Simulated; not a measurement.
# Lattice vibrations of YHg along high-symmetry lines

YHg in the cubic space group Pm3̄m, with a = 3.666 Å. Frequencies computed with PBEsol from force constants that density-functional perturbation theory gave on 4 × 4 × 4 wavevectors (a plane-wave cutoff of 420 eV and 12 × 12 × 12 k-points), at the computed lattice constants. The density of states is smoothed a little.

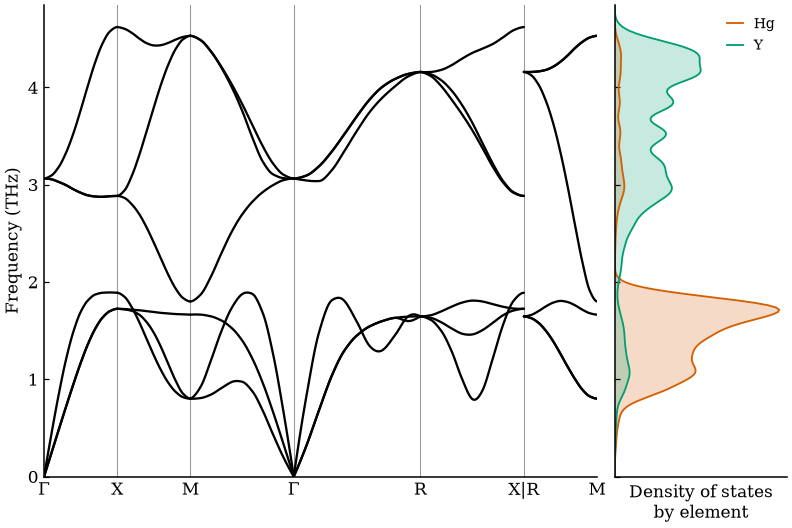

The primitive cell holds two atoms, which makes six branches: three acoustic ones and three optical ones. The top of the dispersion is 4.62 THz, reached at X. In the lowest 30 % of the frequency range Hg has 85 % of the density of states, in the highest quarter Y has 92 %. Half of the modes lie below 1.98 THz, and the density of states is highest near 1.71 THz. Along Γ–X, for example, the two lowest branches coincide: they are the transverse acoustic pair, which reaches 1.72 THz at X. The slopes of the acoustic branches next to Γ give speeds of sound towards X of 1.8 km/s for the two transverse waves and 3.2 km/s for the longitudinal one.

The run (DFPT phonons, PBEsol, YHg, 2 atoms, k-mesh 12×12×12, cutoff 420 eV, q-mesh 4×4×4) took 7.6 min on 4 threads of Arm Neoverse V1, shared host.
